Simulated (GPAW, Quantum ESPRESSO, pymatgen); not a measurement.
## Which functional reproduces the cell of Ag (Silver)?

The experiment: a structure determination of Ag (Silver) (doi:10.1007/BF01174717, 1988; from the Crystallography Open Database) gives coordinates of symmetry Fm-3m and, in the standard setting, a = 4.0860 Å, at 293 K. Of 2 other database entries left by a screen for date, conditions and known doubts (one for each paper, copies merged, outliers from papers on other subjects dropped), 2 agree within 0.3 % on the edges; their volumes differ by less than 0.1 %. The database also has entries of this formula in P6_3/mmc, which weren't examined. The calculations give a static lattice, without the thermal and zero-point expansion that the measured cell holds, so a cell somewhat smaller than measured can be the better one. The base settings aren't converged: a higher cutoff moves the PBE volume by +1.7 %. How near does each level of theory come, and at what cost?

Main program and level: Quantum ESPRESSO 7.5; plane-wave DFT, scalar-relativistic, without spin-orbit coupling; levels PBE, PBEsol, LDA, vdW-DF-cx, rVV10 and rev-vdW-DF2, program as each step says.

## 1. The starting structure

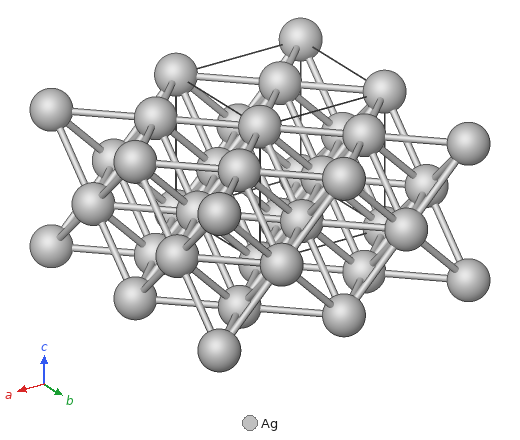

Start, viewed from a free direction; silver light grey. 2×2×1 cells are drawn. This picture shows the conventional cell, with its axes. Some periodic images of atoms are drawn too.

## 2. PBE, the base run (Quantum ESPRESSO, GBRV 1.5 ultrasoft)

PBE is the base level; it sets the cell against which the other runs are read. The cutoff is 544 eV.

Contents of pw.in:

```
&control
  calculation = 'vc-relax'
  pseudo_dir = './'
  outdir = './tmp'
  disk_io = 'none'
  tstress = .true.
  tprnfor = .true.
  forc_conv_thr = 3.89e-04
  etot_conv_thr = 1.0e-4
  nstep = 60
/
&system
  ibrav = 0
  nat = 1
  ntyp = 1
  ecutwfc = 40
  ecutrho = 240
  occupations = 'smearing'
  smearing = 'fd'
  degauss = 0.00367
/
&electrons
  conv_thr = 5.0e-09
  mixing_beta = 0.4
  electron_maxstep = 120
/
&ions
/
&cell
  press_conv_thr = 0.15
/
ATOMIC_SPECIES
  Ag 107.868 ag_pbe_v1.4.uspp.F.UPF
CELL_PARAMETERS angstrom
  0.00000000 2.04300000 2.04300000
  2.04300000 0.00000000 2.04300000
  2.04300000 2.04300000 0.00000000
ATOMIC_POSITIONS crystal
  Ag 0.00000000 0.00000000 0.00000000
K_POINTS automatic
  14 14 14 0 0 0
```

Started as:

```bash
OMP_NUM_THREADS=1 mpirun -n 4 pw.x -nk 4 -in pw.in > pw.x.log
```

The program printed:

```text
Program PWSCF v.7.5 starts

     This program is part of the open-source Quantum ESPRESSO suite
     for quantum simulation of materials; please cite
         "P. Giannozzi et al., J. Phys.:Condens. Matter 21 395502 (2009);
         "P. Giannozzi et al., J. Phys.:Condens. Matter 29 465901 (2017);
         "P. Giannozzi et al., J. Chem. Phys. 152 154105 (2020);
          URL
     in publications or presentations arising from this work. More details at

     Parallel version (MPI & OpenMP), running on       4 processor cores
     Number of MPI processes:                 4
     Threads/MPI process:                     1

     MPI processes distributed on     1 nodes
     94253 MiB available memory on the printing compute node when the environment starts

     Current dimensions of program PWSCF are:
     Max number of different atomic species (ntypx) = 10
     Max number of k-points (npk) =  40000
     Max angular momentum in pseudopotentials (lmaxx) =  4
     Message from routine setup:
     using ibrav=0 with symmetry is DISCOURAGED, use correct ibrav instead

     K-points division:     npool     =       4
     Subspace diagonalization in iterative solution of the eigenvalue problem:
     a serial algorithm will be used

     G-vector sticks info
     --------------------
     sticks:   dense  smooth     PW     G-vecs:    dense   smooth      PW
     Sum         499     313    109                 7239     3839     749

     Using Slab Decomposition

     bravais-lattice index     =            0
     lattice parameter (alat)  =       5.4599  a.u.
     unit-cell volume          =     115.0884 (a.u.)^3
     number of atoms/cell      =            1
     number of atomic types    =            1
     number of electrons       =        19.00
     number of Kohn-Sham states=           14
     kinetic-energy cutoff     =      40.0000  Ry
     charge density cutoff     =     240.0000  Ry
     scf convergence threshold =      5.0E-09
     mixing beta               =       0.4000
     number of iterations used =            8  plain     mixing
     energy convergence thresh.=      1.0E-04
     force convergence thresh. =      3.9E-04
     press convergence thresh. =      1.5E-01
     Exchange-correlation=  SLA  PW   PBX  PBC
                           (   1   4   3   4   0   0   0)
     nstep                     =           60

     celldm(1)=   5.459869  celldm(2)=   0.000000  celldm(3)=   0.000000
     celldm(4)=   0.000000  celldm(5)=   0.000000  celldm(6)=   0.000000

     crystal axes: (cart. coord. in units of alat)
               a(1) = (   0.000000   0.707107   0.707107 )
               a(2) = (   0.707107   0.000000   0.707107 )
               a(3) = (   0.707107   0.707107   0.000000 )

     reciprocal axes: (cart. coord. in units 2 pi/alat)
               b(1) = ( -0.707107  0.707107  0.707107 )
               b(2) = (  0.707107 -0.707107  0.707107 )
               b(3) = (  0.707107  0.707107 -0.707107 )

     PseudoPot. # 1 for Ag read from file:
     ./ag_pbe_v1.4.uspp.F.UPF
     Pseudo is Ultrasoft + core correction, Zval = 19.0
     Generated by new atomic code, or converted to UPF format
     Using radial grid of  887 points,  6 beta functions with:
                l(1) =   0
                l(2) =   0
                l(3) =   1
                l(4) =   1
                l(5) =   2
                l(6) =   2
     Q(r) pseudized with  6 coefficients,  rinner =    1.300   1.300   1.300
                                                       1.300   1.300

     atomic species   valence    mass     pseudopotential
     Ag               19.00   107.86800     Ag( 1.00)

     48 Sym. Ops., with inversion, found

   Cartesian axes

     site n.     atom                  positions (alat units)
         1        Ag     tau(   1) = (   0.0000000   0.0000000   0.0000000  )

     number of k points=   104  Fermi-Dirac smearing, width (Ry)=  0.0037
     [... k-point list left out ...]

     Dense  grid:     7239 G-vectors     FFT dimensions: (  27,  27,  27)

     Smooth grid:     3839 G-vectors     FFT dimensions: (  24,  24,  24)

     Estimated max dynamical RAM per process >      15.39 MB

     Estimated total dynamical RAM >      56.24 MB

     Initial potential from superposition of free atoms

     starting charge      18.5000, renormalised to      19.0000
     Starting wfcs are   13 randomized atomic wfcs +    1 random wfcs

     total cpu time spent up to now is        0.9 secs

     per-process dynamical memory:    14.1 Mb

     Self-consistent Calculation

     iteration #  1     ecut=    40.00 Ry     beta= 0.40
     Davidson diagonalization with overlap
     ethr =  1.00E-02,  avg # of iterations =  4.2

     total cpu time spent up to now is        1.5 secs

     total energy              =    -295.32829879 Ry
     estimated scf accuracy    <       1.14174176 Ry

     iteration #  2     ecut=    40.00 Ry     beta= 0.40
     Davidson diagonalization with overlap
     ethr =  6.01E-03,  avg # of iterations =  2.0

     total cpu time spent up to now is        2.0 secs

     total energy              =    -295.61399916 Ry
     estimated scf accuracy    <       0.03832132 Ry

     iteration #  3     ecut=    40.00 Ry     beta= 0.40
     Davidson diagonalization with overlap
[...]
The G-vectors are recalculated for the final unit cell
     Results may differ from those at the preceding step.

     G-vector sticks info
     --------------------
     sticks:   dense  smooth     PW     G-vecs:    dense   smooth      PW
     Sum         499     337    121                 7391     4015     869

     Using Slab Decomposition

     bravais-lattice index     =            0
     lattice parameter (alat)  =       5.4599  a.u.
     unit-cell volume          =     118.5268 (a.u.)^3
     number of atoms/cell      =            1
     number of atomic types    =            1
     number of electrons       =        19.00
     number of Kohn-Sham states=           14
     kinetic-energy cutoff     =      40.0000  Ry
     charge density cutoff     =     240.0000  Ry
     scf convergence threshold =      5.0E-11
     mixing beta               =       0.4000
     number of iterations used =            8  plain     mixing
     press convergence thresh. =      1.5E-01
     Exchange-correlation=  SLA  PW   PBX  PBC
                           (   1   4   3   4   0   0   0)

     celldm(1)=   5.459869  celldm(2)=   0.000000  celldm(3)=   0.000000
     celldm(4)=   0.000000  celldm(5)=   0.000000  celldm(6)=   0.000000

     crystal axes: (cart. coord. in units of alat)
               a(1) = (   0.000000   0.714080   0.714080 )
               a(2) = (   0.714080   0.000000   0.714080 )
               a(3) = (   0.714080   0.714080   0.000000 )

     reciprocal axes: (cart. coord. in units 2 pi/alat)
               b(1) = ( -0.700202  0.700202  0.700202 )
               b(2) = (  0.700202 -0.700202  0.700202 )
               b(3) = (  0.700202  0.700202 -0.700202 )

     PseudoPot. # 1 for Ag read from file:
     ./ag_pbe_v1.4.uspp.F.UPF
     Pseudo is Ultrasoft + core correction, Zval = 19.0
     Generated by new atomic code, or converted to UPF format
     Using radial grid of  887 points,  6 beta functions with:
                l(1) =   0
                l(2) =   0
                l(3) =   1
                l(4) =   1
                l(5) =   2
                l(6) =   2
     Q(r) pseudized with  6 coefficients,  rinner =    1.300   1.300   1.300
                                                       1.300   1.300

     atomic species   valence    mass     pseudopotential
     Ag               19.00   107.86800     Ag( 1.00)

     48 Sym. Ops., with inversion, found

   Cartesian axes

     site n.     atom                  positions (alat units)
         1        Ag     tau(   1) = (   0.0000000   0.0000000   0.0000000  )

     number of k points=   104  Fermi-Dirac smearing, width (Ry)=  0.0037
     [... k-point list left out ...]

     Dense  grid:     7391 G-vectors     FFT dimensions: (  27,  27,  27)

     Smooth grid:     4015 G-vectors     FFT dimensions: (  24,  24,  24)

     Estimated max dynamical RAM per process >      15.71 MB

     Estimated total dynamical RAM >      57.41 MB

     Initial potential from superposition of free atoms

     starting charge      18.5000, renormalised to      19.0000
     Starting wfcs are   13 randomized atomic wfcs +    1 random wfcs

[...]
per-process dynamical memory:    20.9 Mb

     Self-consistent Calculation

[...]
c_bands:  1 eigenvalues not converged
[...]
total energy              =    -295.62111790 Ry
[...]
iteration #  5     ecut=    40.00 Ry     beta= 0.40
     Davidson diagonalization with overlap
     ethr =  9.14E-07,  avg # of iterations =  2.1

     total cpu time spent up to now is       16.0 secs

     total energy              =    -295.62116551 Ry
     estimated scf accuracy    <       0.00003403 Ry

     iteration #  6     ecut=    40.00 Ry     beta= 0.40
     Davidson diagonalization with overlap
     ethr =  1.79E-07,  avg # of iterations =  1.4

     total cpu time spent up to now is       16.4 secs

     total energy              =    -295.62116916 Ry
     estimated scf accuracy    <       0.00000128 Ry

     iteration #  7     ecut=    40.00 Ry     beta= 0.40
     Davidson diagonalization with overlap
     ethr =  6.73E-09,  avg # of iterations =  2.0

     total cpu time spent up to now is       16.9 secs

     total energy              =    -295.62116935 Ry
     estimated scf accuracy    <          7.4E-09 Ry

     iteration #  8     ecut=    40.00 Ry     beta= 0.40
     Davidson diagonalization with overlap
     ethr =  3.90E-11,  avg # of iterations =  2.0

     total cpu time spent up to now is       17.4 secs

     total energy              =    -295.62116935 Ry
     estimated scf accuracy    <          6.1E-10 Ry

     iteration #  9     ecut=    40.00 Ry     beta= 0.40
     Davidson diagonalization with overlap
     ethr =  3.19E-12,  avg # of iterations =  2.0

     total cpu time spent up to now is       17.9 secs

     End of self-consistent calculation
     [... eigenvalues left out ...]
     the Fermi energy is    16.6532 ev

!    total energy              =    -295.62116935 Ry
     estimated scf accuracy    <          2.8E-12 Ry
     smearing contrib. (-TS)   =      -0.00018186 Ry
     internal energy E=F+TS    =    -295.62098749 Ry

     The total energy is F=E-TS. E is the sum of the following terms:
     one-electron contribution =    -127.46359756 Ry
     hartree contribution      =      73.08614679 Ry
     xc contribution           =     -28.98035103 Ry
     ewald contribution        =    -212.26318569 Ry

     convergence has been achieved in   9 iterations

     Forces acting on atoms (cartesian axes, Ry/au):

     atom    1 type  1   force =     0.00000000    0.00000000    0.00000000

     Total force =     0.000000     Total SCF correction =     0.000000

     Computing stress (Cartesian axis) and pressure

          total   stress  (Ry/bohr**3)                   (kbar)     P=       -1.45
  -0.00000984  -0.00000000  -0.00000000           -1.45       -0.00       -0.00
  -0.00000000  -0.00000984  -0.00000000           -0.00       -1.45       -0.00
  -0.00000000  -0.00000000  -0.00000984           -0.00       -0.00       -1.45

     Message from routine punch:
     Nothing written, as per user request (disk_io='none')

     [... timings left out ...]
=------------------------------------------------------------------------------=
   JOB DONE.
=------------------------------------------------------------------------------=
```

Wall time 19 s (4 MPI ranks of Arm Neoverse N1, shared host); peak memory 0.22 GiB; 74 s of CPU time.

Step by step:

```csv
step,energy less that of the first step (eV),largest force (eV/Å),volume (Å³)
1,0.0000,0.0000,17.05
2,-0.0035,0.0000,17.32
3,-0.0046,0.0000,17.54
4,-0.0046,0.0000,17.56
5,-0.0104,0.0000,17.56
```

| conventional cell, symmetrised | before | after | change |
| --- | --- | --- | --- |
| a (Å) | 4.086 | 4.126 | +1.0 % |
| b (Å) | 4.086 | 4.126 | +1.0 % |
| c (Å) | 4.086 | 4.126 | +1.0 % |
| volume (Å³/atom) | 17.05 | 17.56 | +3.0 % |

The relaxed structure:

```cif
data_structure
_symmetry_space_group_name_H-M 'P 1'
_symmetry_Int_Tables_number 1
_cell_length_a 2.9177
_cell_length_b 2.9177
_cell_length_c 2.9177
_cell_angle_alpha 60.000
_cell_angle_beta 60.000
_cell_angle_gamma 60.000
_cell_volume 17.56
loop_
_atom_site_label
_atom_site_type_symbol
_atom_site_fract_x
_atom_site_fract_y
_atom_site_fract_z
_atom_site_occupancy
Ag1 Ag 0.00000 0.00000 0.00000 1
```

Quantum ESPRESSO ends a cell relaxation with one calculation on a basis chosen anew, whose energy isn't comparable with those of the walk. The program keeps the symmetry of the start, so no distortion to lower symmetry was tested.

Conventional cell: a = 4.1263 Å (+0.99 %); volume 17.564 Å³ an atom.

PBE: volume error +3.0 %.

## 3. PBEsol

PBEsol weakens the gradient correction of PBE to suit densely packed solids, so it should fall between LDA and PBE.

Changes to pw.in since step 2:

```diff
@@ -32,3 +32,3 @@
 ATOMIC_SPECIES
-  Ag 107.868 ag_pbe_v1.4.uspp.F.UPF
+  Ag 107.868 ag_pbesol_v1.4.uspp.F.UPF
 CELL_PARAMETERS angstrom
```

The program printed:

```text
[banner, memory and clock lines left out]
Program PWSCF v.7.5 starts

          URL

     Message from routine setup:
     using ibrav=0 with symmetry is DISCOURAGED, use correct ibrav instead

     G-vector sticks info

     bravais-lattice index     =            0
     lattice parameter (alat)  =       5.4599  a.u.
     unit-cell volume          =     115.0884 (a.u.)^3
     number of atoms/cell      =            1
[...]
Total force =     0.000000     Total SCF correction =     0.000000

     Computing stress (Cartesian axis) and pressure

          total   stress  (Ry/bohr**3)                   (kbar)     P=        0.58
[...]
0.00000000   0.00000395  -0.00000000            0.00        0.58       -0.00
  -0.00000000  -0.00000000   0.00000395           -0.00       -0.00        0.58

     Message from routine punch:
     Nothing written, as per user request (disk_io='none')

     [... timings left out ...]
[key lines of the parts left out:]
!    total energy              =    -295.54937123 Ry
the Fermi energy is    17.9657 ev
convergence has been achieved in   9 iterations
```

Elapsed: 19 s, on 4 MPI ranks; peak memory 0.22 GiB; 74 s of CPU time.

Conventional cell: a = 4.0347 Å (-1.26 %); volume 16.420 Å³ an atom.

PBEsol: volume error -3.7 %, against +3.0 % for PBE; the edges move by 2.22 % at most.

## 4. LDA

LDA binds too strongly as a rule, so it should give a small cell.

Changes to pw.in since step 3:

```diff
@@ -32,3 +32,3 @@
 ATOMIC_SPECIES
-  Ag 107.868 ag_pbesol_v1.4.uspp.F.UPF
+  Ag 107.868 ag_lda_v1.4.uspp.F.UPF
 CELL_PARAMETERS angstrom
```

The program printed:

```text
[banner, memory and clock lines left out]
Program PWSCF v.7.5 starts

          URL

     Message from routine setup:
     using ibrav=0 with symmetry is DISCOURAGED, use correct ibrav instead

     G-vector sticks info

     bravais-lattice index     =            0
     lattice parameter (alat)  =       5.4599  a.u.
     unit-cell volume          =     115.0884 (a.u.)^3
     number of atoms/cell      =            1
[...]
Total force =     0.000000     Total SCF correction =     0.000000

     Computing stress (Cartesian axis) and pressure

          total   stress  (Ry/bohr**3)                   (kbar)     P=       -0.24
[...]
0.00000000  -0.00000162   0.00000000            0.00       -0.24        0.00
   0.00000000   0.00000000  -0.00000162            0.00        0.00       -0.24

     Message from routine punch:
     Nothing written, as per user request (disk_io='none')

     [... timings left out ...]
[key lines of the parts left out:]
!    total energy              =    -295.70753151 Ry
the Fermi energy is    18.6458 ev
convergence has been achieved in   9 iterations
```

Wall time 22 s (4 MPI ranks); peak memory 0.22 GiB; 88 s of CPU time.

Conventional cell: a = 3.9860 Å (-2.45 %); volume 15.833 Å³ an atom.

LDA: volume error -7.2 %, against +3.0 % for PBE; the edges move by 3.40 % at most.

## 5. vdW-DF-cx

vdW-DF-cx is a nonlocal functional that holds dispersion in the density itself; it runs on the PBE potentials.

Changes to pw.in since step 4:

```diff
@@ -20,2 +20,3 @@
   degauss = 0.00367
+  input_dft = 'vdw-df-cx'
 /
@@ -32,3 +33,3 @@
 ATOMIC_SPECIES
-  Ag 107.868 ag_lda_v1.4.uspp.F.UPF
+  Ag 107.868 ag_pbe_v1.4.uspp.F.UPF
 CELL_PARAMETERS angstrom
```

The program printed:

```text
[banner, memory and clock lines left out]
Program PWSCF v.7.5 starts

          URL

     IMPORTANT: XC functional enforced from input :
     Exchange-correlation= VDW-DF-CX
                           (   1   4  27   0   1   0   0)
     Any further DFT definition will be discarded
     Please, verify this is what you really want

     Message from routine setup:
     using ibrav=0 with symmetry is DISCOURAGED, use correct ibrav instead

[...]
0.00000000   0.00000000   0.00000482            0.00        0.00        0.71

     Message from routine punch:
     Nothing written, as per user request (disk_io='none')

     [... timings left out ...]
Note: The following floating-point exceptions are signalling: IEEE_UNDERFLOW_FLAG
Note: The following floating-point exceptions are signalling: IEEE_UNDERFLOW_FLAG
Note: The following floating-point exceptions are signalling: IEEE_UNDERFLOW_FLAG
Note: The following floating-point exceptions are signalling: IEEE_UNDERFLOW_FLAG
[key lines of the parts left out:]
!    total energy              =    -295.53821956 Ry
the Fermi energy is    17.8185 ev
convergence has been achieved in   9 iterations
```

Wall time 52 s (4 MPI ranks); peak memory 0.27 GiB.

Conventional cell: a = 4.0463 Å (-0.97 %); volume 16.563 Å³ an atom.

vdW-DF-cx: volume error -2.9 %, against +3.0 % for PBE; the edges move by 1.94 % at most.

(Part 1 of 2 ends here.)

[Logs are printed without paths, hosts, clocks, repeated set-up lines and the standing remarks that a program may print on its own settings, such as how far it seeks lower states.]

[Hosts, paths, dates, database ids (printed as entryN), source tags and the programs' standing remarks are cut or masked in the printed files.]

[Quantum ESPRESSO's closing line is left out.]
